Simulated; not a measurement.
Single-point calculation of C2H6F3GaO

C2H6F3GaO (Ga(OMe2)F3), computed with RKS r2SCAN-D4/def2-TZVP.

The geometry comes from this level: PBE-D4/def2-SVP.

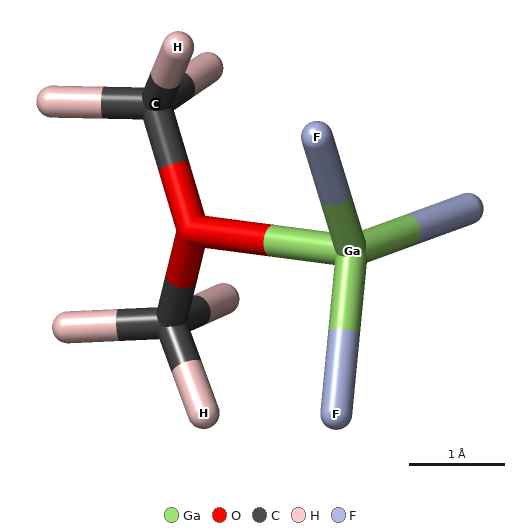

Figure 1. The structure as given in the input (stick view, seen at a tilt). Sticks mark near contacts. Bond lengths as drawn: C–H 1.11 Å, C–O 1.44 Å, F–Ga 1.77 Å and Ga–O 2.04 Å.

Input file:
```yaml
crystal:
  periodic: [false, false, false]
  atoms:
    - {symbol: Ga, position_ang: [0.184314, -0.322580, -1.803679]}
    - {symbol: O, position_ang: [0.141478, -0.240529, 0.230840]}
    - {symbol: C, position_ang: [-1.125091, -0.489084, 0.864631]}
    - {symbol: C, position_ang: [0.980210, 0.743981, 0.859294]}
    - {symbol: H, position_ang: [-1.615696, -1.272481, 0.258323]}
    - {symbol: H, position_ang: [-1.743294, 0.433976, 0.878586]}
    - {symbol: H, position_ang: [-0.952884, -0.852929, 1.898578]}
    - {symbol: H, position_ang: [0.477518, 1.734685, 0.873078]}
    - {symbol: H, position_ang: [1.217344, 0.418020, 1.893019]}
    - {symbol: H, position_ang: [1.901121, 0.787436, 0.249341]}
    - {symbol: F, position_ang: [1.942167, -0.272787, -2.001944]}
    - {symbol: F, position_ang: [-0.687270, 1.164030, -2.204879]}
    - {symbol: F, position_ang: [-0.719928, -1.831728, -1.995179]}
basis:
  gaussian: {orbitals: def2-TZVP, initial_orbitals: start.molden}
hamiltonian: {xc: r2scan, dispersion: d4}
scf: {omitted_lower_state_checks: [starts]}
output: {orbitals: {seedname: orbitals}}
```

Hardware: 4 threads of Arm Neoverse V2, 23 GiB of memory available, shared host.

Launch command:
```bash
dft run in.yaml --threads 4 --pin off --events-out ev --progress --plain --max-ram 4787MiB
```

What the program printed:
```
Functional definition: r2SCAN
  name "r2SCAN"
  cite "Furness, Kaplan, Ning, Perdew & Sun, J. Phys. Chem. Lett. 11, 8208 (2020) doi:10.1021/acs.jpclett.0c02405"
  cite "Furness, Kaplan, Ning, Perdew & Sun, J. Phys. Chem. Lett. 11, 9248 (2020) doi:10.1021/acs.jpclett.0c03077"
  parent r2scan
  parameter k0 = 0.174
  parameter k1 = 0.065
  parameter a1 = 4.9479
  exchange = r2scan_x(k0 = k0, k1 = k1, a1 = a1)
  correlation = r2scan_c
these checks for a lower state are left out or cut short: starts
1611 factors; their error is unknown
mean field evaluation 1: about -64750.9441 eV, gradient 7.7e0 eV
mean field evaluation 2: about -64750.9965 eV, gradient 6.6e-2 eV
mean field evaluation 4: about -64750.9518 eV, gradient 2.7e-4 eV
mean field -64750.95179279 eV, -2379.5535886134 hartree, gradient 1.2e-5 eV, S^2 0.000000; 0 other end points of the search recorded, 0 dependent functions left out
reference -64750.95180631 eV, -2379.5535891103 hartree; 42, 42 occupied and 228, 228 virtual orbitals, 1611 factors
Total energy: -64751.02324516 eV, -2379.5562144396 hartree
Checks for a lower state left out: starts
```

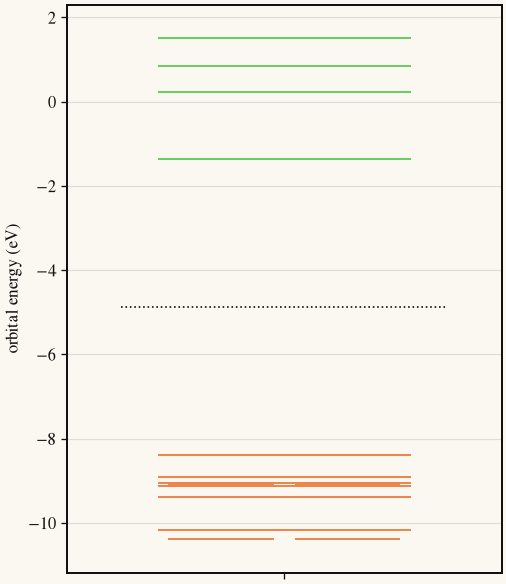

Figure 2. Orbital energies near the frontier; the dotted line parts filled from empty levels, and levels within 0.02 eV of each other stand side by side. Highest filled −8.40 eV, lowest empty −1.36 eV, 7.04 eV apart.

Summary:

| quantity | value |
| --- | --- |
| outcome | converged |
| total energy | −64751.0232 eV |
| mean-field energy | −64750.9518 eV |
| dispersion energy | −0.0714 eV |
| SCF solution under orbital rotations | stable |
| HOMO | −8.40 eV |
| LUMO | −1.36 eV |
| wall time | 6.5 s (CPU time 23 s) |
| peak memory | 0.44 GiB |
